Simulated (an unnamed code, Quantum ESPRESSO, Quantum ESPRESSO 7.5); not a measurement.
# Ir(100) under a row of overlayers

Which overlayers raise and which lower the work function of Ir(100), and does electronegativity predict it?

Program: Quantum ESPRESSO 7.5. Level of theory: plane-wave DFT, LDA, GBRV ultrasoft pseudopotentials (geometry by the unnamed code with PAW datasets; geometry under PBE). Results are calculated unless marked as measured.

Experimental background.

“Anisotropic work function of elemental crystals” (2019, arxiv:1902.07811) quotes from earlier work for Ir (clean (100) face, which reconstructs): work function (clean (100) face, which reconstructs) 5.96 eV.

### 1. Set-up

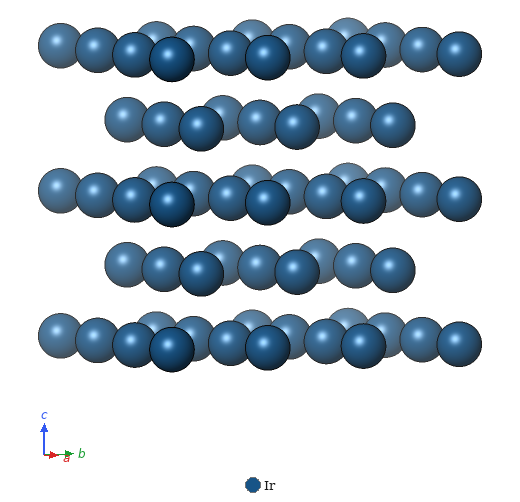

Start, viewed from the side, with the c axis up; iridium blue. 3×3×1 cells are drawn. Some periodic images of atoms are drawn too.

The cell holds 5 atoms: 5 Ir. Cell: a = 2.715 Å, b = 2.715 Å, c = 23.680 Å, α = 90.0°, β = 90.0°, γ = 90.0°. It derives from Ir. Vacuum lies along c.

This is the clean slab. Each overlayer is one atom a surface cell, set on the hollow site and held there by symmetry.

This run has no spin polarisation although its electron count is odd. A spin-polarised state was not tried and may lie lower.

### 2. Relaxation with the unnamed code, clean face

The geometry comes first, from a plane-wave PAW code, so that the later runs on this slab share one structure.

The input, input.yaml:

```yaml
crystal:
  lattice:
    - [2.7152900398, 0.0, 0.0]
    - [0.0, 2.7152900398, 0.0]
    - [0.0, 0.0, 23.68]
  atoms:
    - { symbol: Ir, position: [0.0, 0.0, 0.3378378378] }
    - { symbol: Ir, position: [0.5, 0.5, 0.4189189189] }
    - { symbol: Ir, position: [0.0, 0.0, 0.5] }
    - { symbol: Ir, position: [0.5, 0.5, 0.5810810811] }
    - { symbol: Ir, position: [0.0, 0.0, 0.6621621622] }
kpoints:
  mp_grid: { grid: [10, 10, 1] }
hamiltonian:
  xc: pbe
scf:
  occupations: { method: fermi_dirac, width: 0.1 }
  convergence: { dr2_threshold: 1.0e-08 }
efield:
  axis: 3
  dipole_correction: true
  ramp_position: 0.97
  ramp_width: 0.04
relax:
  f_tol: 0.01
  constraints: [{ sites: [0, 1, 2] }]
output:
  write_potential: true
  write_density: true
  volumetric_format: npy
```

Command:

```
$ dft run input.yaml --threads 4 --pin off --max-ram 8192MiB --backend cpu --events-out ev --progress --plain --runs-dir out
```

Numbers of over 12 decimals in the logs are rounded to 6 here.

What it wrote:

```text
Engine: dft, x86_64-unknown-linux-gnu
Pseudopotentials: kind: paw
Pseudopotential: Ir, paw, valence charge 17, recommended cutoff 420 eV (normal), Ir.paw
Functional definition: PBE
  parameter kappa = 0.804
  parameter beta = 0.066725
  exchange = pbe_x(kappa = kappa, mu = beta*pi^2/3)
  correlation = pbe_c(beta = beta)
Crystal: 5 atoms, lattice volume = 174.588 Å³
Basis set: ecut = 420 eV, 3483 PW (Γ), exchange–correlation on 40×40×320 points (8 copies of the dense FFT grid, shifted against one another)
Bands: 51, of which v1, the nominal top of the filled ones, is band 43 counted from 1 (42 counted from 0)
Symmetry: 8 space group operations
k-points: 21 of 100
Non-local potential: Ir, projectors of the file, l = 0: 3, l = 1: 2, l = 2: 2, l = 3: 1
PAW form: soft (Blöchl's): semilocal exchange-correlation on the pseudo side does not see the compensation charge
PAW one-centre angular grid: Ir, 590 points (default); XC on 64 Gauss nodes
Initial density: superposition of atomic densities (neutral atoms: chi_scale 0, normalization atom), corrected by the library's trained network
Initial wavefunctions: pseudopotential atomic-orbital guess
Functional: x = pbe(κ = 0.804, μ = 0.219515), c = pbe(β = 0.066725)
SCF iter   1: F=—  HF=-59673.978689 eV  |F-HF|=—  |Δ(HF+E_count)|=         —  Δρ=9.59e-3  dr2=1.84e0  ethr=1.77e-3  p=0.000 e·Å  D=4.44e-5 V/Å  ΔV_dip=-0.00 eV  dr2_dipole=5.31e-6  V_vac-E_F(+/−)=5.07/5.07 eV  ⟨swp⟩=8.6  Hψ=4691  notcnv=0
efield: sawtooth ramp at fractional position 0.9700 (set: `efield.ramp_position`, or a place that a band, a saddle search or an elastic batch's reference lends), width 0.0400; the density the first Hamiltonian is built on has a dipole p = 0.000 e·Å; the dipole correction subtracts the counter field D = 4.44e-5 V/Å, which shifts the + side's vacuum level by -0.00 eV against the − side's; the planar-averaged density in the ramp window peaks in size at 2.1e-5 e/Å³
preconditioner: auto → LDOS  [metal: Δε(μ)=0.029 eV  Ē_g=6.053 eV  σ=0.100 eV  W_gap=0.07  n_scr=38 (ndim 8)  ℏωp=18.9 eV  f_vac=0.529  D(μ)=5.57/eV (n_scr^D=38)  β→1.0]
SCF iter   2: F=—  HF=-59673.935064 eV  |F-HF|=—  |Δ(HF+E_count)|=   4.36e-2  Δρ=2.88e-3  dr2=1.87e-2  ethr=1.77e-3  p=0.000 e·Å  D=3.01e-5 V/Å  ΔV_dip=-0.00 eV  dr2_dipole=3.95e-6  V_vac-E_F(+/−)=5.45/5.45 eV  ⟨swp⟩=2.0  Hψ=1297  notcnv=0  defer=8
SCF iter   3: F=—  HF=-59673.935444 eV  |F-HF|=—  |Δ(HF+E_count)|=   3.79e-4  Δρ=1.85e-3  dr2=1.73e-2  ethr=2.20e-5  p=-0.000 e·Å  D=-2.33e-5 V/Å  ΔV_dip=0.00 eV  dr2_dipole=1.09e-5  V_vac-E_F(+/−)=5.44/5.44 eV  ⟨swp⟩=3.0  Hψ=2155  notcnv=0  defer=8
SCF iter   4: F=—  HF=-59673.932333 eV  |F-HF|=—  |Δ(HF+E_count)|=   3.11e-3  Δρ=3.21e-4  dr2=3.99e-4  ethr=2.03e-5  p=-0.000 e·Å  D=-1.14e-5 V/Å  ΔV_dip=0.00 eV  dr2_dipole=7.70e-7  V_vac-E_F(+/−)=5.49/5.49 eV  ⟨swp⟩=2.0  Hψ=1519  notcnv=0  defer=8
SCF iter   5: F=—  HF=-59673.932370 eV  |F-HF|=—  |Δ(HF+E_count)|=   3.77e-5  Δρ=1.69e-4  dr2=1.41e-4  ethr=4.70e-7  p=-0.000 e·Å  D=-9.33e-6 V/Å  ΔV_dip=0.00 eV  dr2_dipole=1.79e-7  V_vac-E_F(+/−)=5.52/5.52 eV  ⟨swp⟩=3.0  Hψ=1909  notcnv=0  defer=8
SCF iter   6: F=—  HF=-59673.932338 eV  |F-HF|=—  |Δ(HF+E_count)|=   3.24e-5  Δρ=5.02e-5  dr2=7.64e-6  ethr=1.66e-7  p=-0.000 e·Å  D=-6.93e-6 V/Å  ΔV_dip=0.00 eV  dr2_dipole=6.39e-8  V_vac-E_F(+/−)=5.53/5.53 eV  ⟨swp⟩=2.4  Hψ=1666  notcnv=0  defer=8
SCF iter   7: F=—  HF=-59673.932296 eV  |F-HF|=—  |Δ(HF+E_count)|=   4.20e-5  Δρ=1.56e-5  dr2=1.16e-6  ethr=8.98e-9  p=-0.000 e·Å  D=-2.28e-6 V/Å  ΔV_dip=0.00 eV  dr2_dipole=1.66e-9  V_vac-E_F(+/−)=5.53/5.53 eV  ⟨swp⟩=3.1  Hψ=2023  notcnv=0  defer=8
SCF iter   8: F=—  HF=-59673.932297 eV  |F-HF|=—  |Δ(HF+E_count)|=   7.16e-7  Δρ=4.08e-6  dr2=3.16e-8  ethr=1.36e-9  p=-0.000 e·Å  D=-9.22e-7 V/Å  ΔV_dip=0.00 eV  dr2_dipole=2.07e-10  V_vac-E_F(+/−)=5.53/5.53 eV  ⟨swp⟩=2.3  Hψ=1540  notcnv=0  defer=8
SCF iter   9: F=-59673.932297 eV  HF=-59673.932297 eV  |F-HF|=1.91e-8  |Δ(HF+E_count)|=   1.23e-7  Δρ=1.21e-6  dr2=2.32e-9  ethr=1.18e-11  p=-0.000 e·Å  D=-6.35e-7 V/Å  ΔV_dip=0.00 eV  dr2_dipole=1.27e-10  V_vac-E_F(+/−)=5.53/5.53 eV  ⟨swp⟩=10.9  Hψ=8142  notcnv=0
SCF 1 converged in 9 iterations: F = -59673.932297 eV  dr2 = 2.32e-9
  greatest PAW one-centre occupation: 1.000 electrons in one spin orbital (limit 2), on the Ir atom at site 2 (counted from 0), in its partial waves of l = 0
relax step   1: F+E_penalty+E_count = -59673.93229702 eV  Δ(F+E_penalty+E_count) = +0.000e0 eV  max|allowed force component| = 1.149e0 eV/Å  Δτ_max = 0.0000 Å  (9 SCF iters, accepted)
Initial density: handed on by an earlier stage of this run
Initial wavefunctions: those handed on with the density
iter 1 solved again at ethr=3.77e-4 eV; its pass at ethr=3.10e-3 eV (dr2=3.20e-1 eV) is discarded
SCF iter   1: F=—  HF=-59673.955641 eV  |F-HF|=—  |Δ(HF+E_count)|=         —  Δρ=6.69e-3  dr2=2.87e-1  ethr=3.77e-4  p=-0.000 e·Å  D=-1.79e-6 V/Å  ΔV_dip=0.00 eV  dr2_dipole=1.07e-1  V_vac-E_F(+/−)=5.51/5.51 eV  ⟨swp⟩=1.9  Hψ=3769  notcnv=0  defer=8
efield: sawtooth ramp at fractional position 0.9700 (set: `efield.ramp_position`, or a place that a band, a saddle search or an elastic batch's reference lends), width 0.0400; the density the first Hamiltonian is built on has a dipole p = -0.000 e·Å; the dipole correction subtracts the counter field D = -1.79e-6 V/Å, which shifts the + side's vacuum level by +0.00 eV against the − side's; the planar-averaged density in the ramp window peaks in size at 3.6e-6 e/Å³
preconditioner: auto → LDOS  [metal: Δε(μ)=0.006 eV  Ē_g=6.151 eV  σ=0.100 eV  W_gap=0.01  n_scr=38 (ndim 8)  ℏωp=18.9 eV  f_vac=0.530  D(μ)=5.04/eV (n_scr^D=16)  β→1.0]
SCF iter   2: F=—  HF=-59673.955128 eV  |F-HF|=—  |Δ(HF+E_count)|=   5.13e-4  Δρ=3.53e-3  dr2=5.36e-2  ethr=3.38e-4  p=-0.000 e·Å  D=-2.50e-4 V/Å  ΔV_dip=0.01 eV  dr2_dipole=4.21e-3  V_vac-E_F(+/−)=5.53/5.53 eV  ⟨swp⟩=2.0  Hψ=1706  notcnv=0  defer=8
SCF iter   3: F=—  HF=-59673.942840 eV  |F-HF|=—  |Δ(HF+E_count)|=   1.23e-2  Δρ=8.58e-4  dr2=3.40e-3  ethr=6.30e-5  p=-0.002 e·Å  D=-1.66e-3 V/Å  ΔV_dip=0.04 eV  dr2_dipole=7.73e-5  V_vac-E_F(+/−)=5.56/5.53 eV  ⟨swp⟩=2.8  Hψ=1917  notcnv=0  defer=8
SCF iter   4: F=—  HF=-59673.942062 eV  |F-HF|=—  |Δ(HF+E_count)|=   7.78e-4  Δρ=2.15e-4  dr2=7.70e-5  ethr=4.00e-6  p=-0.002 e·Å  D=-1.71e-3 V/Å  ΔV_dip=0.04 eV  dr2_dipole=3.15e-6  V_vac-E_F(+/−)=5.56/5.52 eV  ⟨swp⟩=2.8  Hψ=1841  notcnv=0  defer=8
[...]
SCF iter   2: F=—  HF=-59673.976716 eV  |F-HF|=—  |Δ(HF+E_count)|=   1.06e-3  Δρ=1.62e-3  dr2=9.66e-3  ethr=8.85e-5  p=-0.002 e·Å  D=-2.25e-3 V/Å  ΔV_dip=0.05 eV  dr2_dipole=9.65e-5  V_vac-E_F(+/−)=5.58/5.52 eV  ⟨swp⟩=2.0  Hψ=1681  notcnv=0  defer=8
SCF iter   3: F=—  HF=-59673.974300 eV  |F-HF|=—  |Δ(HF+E_count)|=   2.42e-3  Δρ=4.38e-4  dr2=9.29e-4  ethr=1.14e-5  p=-0.002 e·Å  D=-1.76e-3 V/Å  ΔV_dip=0.04 eV  dr2_dipole=2.40e-5  V_vac-E_F(+/−)=5.57/5.52 eV  ⟨swp⟩=3.1  Hψ=2031  notcnv=0  defer=8
SCF iter   4: F=—  HF=-59673.974108 eV  |F-HF|=—  |Δ(HF+E_count)|=   1.92e-4  Δρ=8.03e-5  dr2=3.38e-5  ethr=1.09e-6  p=-0.002 e·Å  D=-1.75e-3 V/Å  ΔV_dip=0.04 eV  dr2_dipole=4.96e-6  V_vac-E_F(+/−)=5.56/5.52 eV  ⟨swp⟩=2.5  Hψ=1717  notcnv=0  defer=8
SCF iter   5: F=—  HF=-59673.974085 eV  |F-HF|=—  |Δ(HF+E_count)|=   2.35e-5  Δρ=2.64e-5  dr2=2.58e-6  ethr=3.98e-8  p=-0.001 e·Å  D=-1.55e-3 V/Å  ΔV_dip=0.04 eV  dr2_dipole=3.74e-7  V_vac-E_F(+/−)=5.56/5.52 eV  ⟨swp⟩=2.2  Hψ=1714  notcnv=0  defer=8
SCF iter   6: F=—  HF=-59673.974089 eV  |F-HF|=—  |Δ(HF+E_count)|=   4.92e-6  Δρ=1.07e-5  dr2=4.60e-7  ethr=3.04e-9  p=-0.001 e·Å  D=-1.46e-3 V/Å  ΔV_dip=0.03 eV  dr2_dipole=8.38e-8  V_vac-E_F(+/−)=5.56/5.52 eV  ⟨swp⟩=2.1  Hψ=1617  notcnv=0  defer=8
SCF iter   7: F=—  HF=-59673.974090 eV  |F-HF|=—  |Δ(HF+E_count)|=   4.44e-7  Δρ=3.78e-6  dr2=7.00e-8  ethr=5.42e-10  p=-0.001 e·Å  D=-1.39e-3 V/Å  ΔV_dip=0.03 eV  dr2_dipole=3.29e-9  V_vac-E_F(+/−)=5.56/5.52 eV  ⟨swp⟩=2.3  Hψ=1622  notcnv=0  defer=8
SCF iter   8: F=-59673.974090 eV  HF=-59673.974090 eV  |F-HF|=1.77e-8  |Δ(HF+E_count)|=   1.02e-8  Δρ=1.16e-6  dr2=5.48e-9  ethr=1.18e-11  p=-0.001 e·Å  D=-1.37e-3 V/Å  ΔV_dip=0.03 eV  dr2_dipole=2.08e-12  V_vac-E_F(+/−)=5.56/5.52 eV  ⟨swp⟩=8.6  Hψ=8616  notcnv=0
SCF 3 converged in 8 iterations: F = -59673.974090 eV  dr2 = 5.48e-9
relax step   3: F+E_penalty+E_count = -59673.97408990 eV  Δ(F+E_penalty+E_count) = -3.203e-2 eV  max|allowed force component| = 3.532e-2 eV/Å  Δτ_max = 0.0469 Å  (8 SCF iters, accepted)
SCF iter   1: F=—  HF=-59673.974188 eV  |F-HF|=—  |Δ(HF+E_count)|=         —  Δρ=2.47e-4  dr2=7.25e-4  ethr=7.19e-6  p=-0.001 e·Å  D=-1.37e-3 V/Å  ΔV_dip=0.03 eV  dr2_dipole=3.11e-4  V_vac-E_F(+/−)=5.56/5.53 eV  ⟨swp⟩=2.0  Hψ=1882  notcnv=0  defer=8
efield: sawtooth ramp at fractional position 0.9700 (set: `efield.ramp_position`, or a place that a band, a saddle search or an elastic batch's reference lends), width 0.0400; the density the first Hamiltonian is built on has a dipole p = -0.001 e·Å; the dipole correction subtracts the counter field D = -1.37e-3 V/Å, which shifts the + side's vacuum level by +0.03 eV against the − side's; the planar-averaged density in the ramp window peaks in size at 2.8e-6 e/Å³
preconditioner: auto → LDOS  [metal: Δε(μ)=0.037 eV  Ē_g=6.109 eV  σ=0.100 eV  W_gap=0.09  n_scr=38 (ndim 8)  ℏωp=18.9 eV  f_vac=0.529  D(μ)=5.29/eV (n_scr^D=28)  β→1.0]
SCF iter   2: F=—  HF=-59673.974161 eV  |F-HF|=—  |Δ(HF+E_count)|=   2.70e-5  Δρ=9.11e-5  dr2=2.63e-5  ethr=8.52e-7  p=-0.001 e·Å  D=-1.43e-3 V/Å  ΔV_dip=0.03 eV  dr2_dipole=1.79e-6  V_vac-E_F(+/−)=5.56/5.52 eV  ⟨swp⟩=2.0  Hψ=1479  notcnv=0  defer=8
SCF iter   3: F=—  HF=-59673.974134 eV  |F-HF|=—  |Δ(HF+E_count)|=   2.75e-5  Δρ=7.13e-5  dr2=2.10e-5  ethr=3.10e-8  p=-0.001 e·Å  D=-1.38e-3 V/Å  ΔV_dip=0.03 eV  dr2_dipole=3.93e-7  V_vac-E_F(+/−)=5.56/5.52 eV  ⟨swp⟩=3.0  Hψ=2331  notcnv=0  defer=8
SCF iter   4: F=—  HF=-59673.974148 eV  |F-HF|=—  |Δ(HF+E_count)|=   1.38e-5  Δρ=6.71e-6  dr2=1.97e-7  ethr=2.47e-8  p=-0.001 e·Å  D=-1.40e-3 V/Å  ΔV_dip=0.03 eV  dr2_dipole=8.89e-9  V_vac-E_F(+/−)=5.56/5.52 eV  ⟨swp⟩=2.1  Hψ=1599  notcnv=0  defer=8
SCF iter   5: F=—  HF=-59673.974137 eV  |F-HF|=—  |Δ(HF+E_count)|=   1.10e-5  Δρ=2.24e-6  dr2=1.51e-8  ethr=2.32e-10  p=-0.001 e·Å  D=-1.39e-3 V/Å  ΔV_dip=0.03 eV  dr2_dipole=9.06e-10  V_vac-E_F(+/−)=5.56/5.52 eV  ⟨swp⟩=2.9  Hψ=2076  notcnv=0  defer=8
SCF iter   6: F=-59673.974137 eV  HF=-59673.974137 eV  |F-HF|=2.15e-8  |Δ(HF+E_count)|=   1.08e-7  Δρ=9.19e-7  dr2=1.93e-9  ethr=1.18e-11  p=-0.001 e·Å  D=-1.38e-3 V/Å  ΔV_dip=0.03 eV  dr2_dipole=2.00e-10  V_vac-E_F(+/−)=5.56/5.52 eV  ⟨swp⟩=10.2  Hψ=7715  notcnv=0
SCF 4 converged in 6 iterations: F = -59673.974137 eV  dr2 = 1.93e-9
relax step   4: F+E_penalty+E_count = -59673.97413674 eV  Δ(F+E_penalty+E_count) = -4.684e-5 eV  max|allowed force component| = 6.429e-3 eV/Å  Δτ_max = 0.0044 Å  (6 SCF iters, accepted)
NSCF: frozen V_eff on 21 k-points
the band table was solved once a step of the walk had ended and its energy, with any forces and stress, was formed, with the checks that follow a solve (5264 applications of the Hamiltonian). They found nothing against the state; the energy, forces and stress were not computed again (output.eigenvalues in the input reference)
WARN: The output density's exchange-correlation potential varies sharply where the density is thin. Do not read a vacuum level from v_tot or v_xc, or from such a field of the output density. On a cell that repeats whose density bears no net charge and no dipole along the vacuum's axis use v_es (v_loc + v_h of the components); under efield.dipole_correction with no amplitude use v_es + v_field, which holds any externa [...]
SCF converged after 6 iterations
Free energy (F): -59673.974137 eV
Harris-Foulkes:  -59673.974137 eV  (|F-HF|=2.15e-8)
Internal energy: -59673.795340 eV  (E = F + TS)
E sigma→0 (E₀):  -59673.884739 eV
Entropy (-TS):   -0.178796 eV (-35.759 meV/atom)
Fermi energy:    7.134062 eV
Dipole field:    D = -0.001362 V/Å  (p = -0.001314 e·Å, saw-weighted, corrected)
Work function:   Φ+ = 5.5566 eV   Φ− = 5.5243 eV
Levels:          The Fermi level and band energies are counted from a zero that moves with the ramp; work functions are not
--- Per-component energies (eV) ---
  E_band       = -1967.257888
  E_kinetic    = 3109.113757
  E_local      = -130617.226134  (includes V_loc(G=0)·N_el)
  E_nonlocal   = 365.183252
  E_hartree    = 63915.035230
  E_xc         = -1335.586630
  E_vxc        = -1494.594209  (∫ρ·V_xc dr)
  E_paw        = -46117.284988  (= ΣΔE_a)
  E_vpaw       = -1159.828775  (= ΣTr[D̂ρ^β])
  E_aug_tail   = 0.000283  (compensation charges beyond the density's cutoff)
  E_efield     = 0.000001  (sawtooth field / dipole correction)
  E_vefield    = 0.028661  (∫n·V_field dr)
  E_ewald      = 51006.969889
  E_smearing   = -0.178796  (= −TS)
  E_closure    = -0.000000  (closes the sum)
  Σ components = -59673.974137   (vs F -59673.974137, Δ=0.00e0)
--- Forces (eV/Å), atoms counted from 1 ---
  atom   1  Ir     0.00000000    -0.00000000     0.66021450
  atom   2  Ir    -0.00000000    -0.00000000    -0.99278719
  atom   3  Ir     0.00000000     0.00000000     0.34288971
  atom   4  Ir    -0.00000000    -0.00000000    -0.00390482
  atom   5  Ir    -0.00000000    -0.00000000    -0.00642892
  max |Σ_I F_I| component: 1.67e-5 eV/Å
--- Band table (eV; the first three rows and the last of 21) ---
  k-point 0: bands = [... 39 lower, 5.9367, 6.1888, 6.5813, 7.3402, 7.4332, 7.4332, 7.6329, 8.0000, ... 4 higher]
  k-point 1: bands = [... 39 lower, 6.0302, 6.3846, 6.4840, 6.6756, 6.8119, 7.2375, 7.7189, 7.7678, ... 4 higher]
  k-point 2: bands = [... 39 lower, 5.9687, 6.0511, 6.2521, 6.3437, 6.5746, 7.3100, 7.6046, 8.0078, ... 4 higher]
  k-point 20: bands = [... 39 lower, 7.8015, 8.5891, 8.6365, 8.7003, 9.2773, 9.4009, 10.2772, 10.2772, ... 4 higher]
--- Relaxed structure (4 steps of the walk, 4 accepted, 0 SCFs on fresh bases) ---
  F+E_penalty+E_count = -59673.97413674 eV   max|allowed force component| = 6.429e-3 eV/Å
  atoms:
    - { symbol: Ir, position: [0.0, 0.0, 0.3378378378] }
    - { symbol: Ir, position: [0.500000, 0.500000, 0.418919] }
    - { symbol: Ir, position: [0.0, 0.0, 0.5] }
    - { symbol: Ir, position: [0.500000, 0.500000, 0.583834] }
    - { symbol: Ir, position: [-8.430694998832164e-19, 0, 0.661665] }
```

It took 10 s on 4 threads of Intel Xeon 6975P-C (Granite Rapids), shared host; peak memory 0.72 GiB.

Step by step:

| step | energy less that of the first step (eV) | largest force component (eV/Å) |
| --- | --- | --- |
| 1 | 0.0000 | 1.1487 |
| 2 | -0.0098 | 1.0487 |
| 3 | -0.0418 | 0.0353 |
| 4 | -0.0418 | 0.0064 |

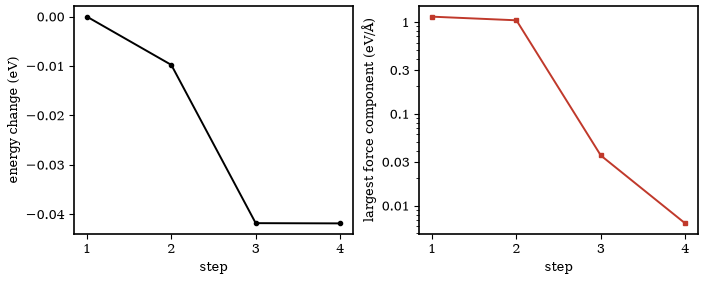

Energy and largest force along the relaxation.

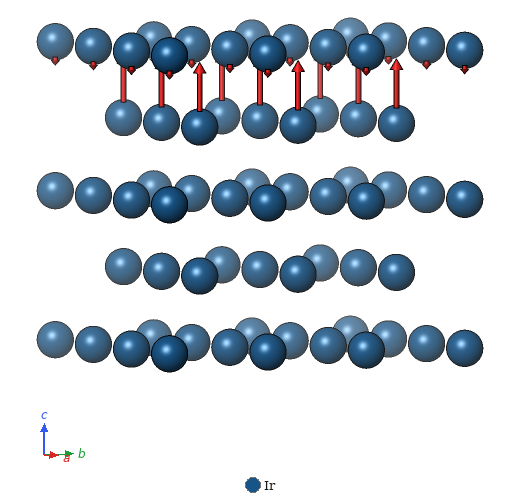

Displacements in the relaxation, exaggerated; the longest in the cell stands for 0.07 Å. 3×3×1 cells are drawn. Some periodic images of atoms are drawn too.

The atoms that moved most (Å):

| atom | dx | dy | dz | length |
| --- | --- | --- | --- | --- |
| Ir4 | 0.000 | 0.000 | 0.065 | 0.065 |
| Ir5 | 0.000 | 0.000 | -0.012 | 0.012 |

The relaxation lowers the energy by 8 meV an atom. Held were the atoms numbered 1, 2 and 3; the forces quoted are those on the free ones.

Read from the output:

```
free energy                     : -59673.9741 eV
energy at zero smearing         : -59673.8847 eV
smearing term TS                : 0.1788 eV
Fermi energy                    : 7.134 eV
symmetry operations             : 8
work function of the upper face : 5.557 eV
work function of the lower face : 5.524 eV
dipole along the normal         : -0.001314 e·Å
```

(Part 1 of 9 ends here.)

[Logs are printed without paths, hosts, clocks, repeated set-up lines and the standing remarks that a program may print on its own settings, such as how far it seeks lower states.]

[Hosts, paths, dates, database ids (printed as entryN), source tags and the programs' standing remarks are cut or masked in the printed files.]

[Maps of the electrostatic potential energy from the unnamed code leave out the sawtooth potential of an applied field or a dipole correction, so their vacuum need not be flat; planar profiles and work functions include it.]
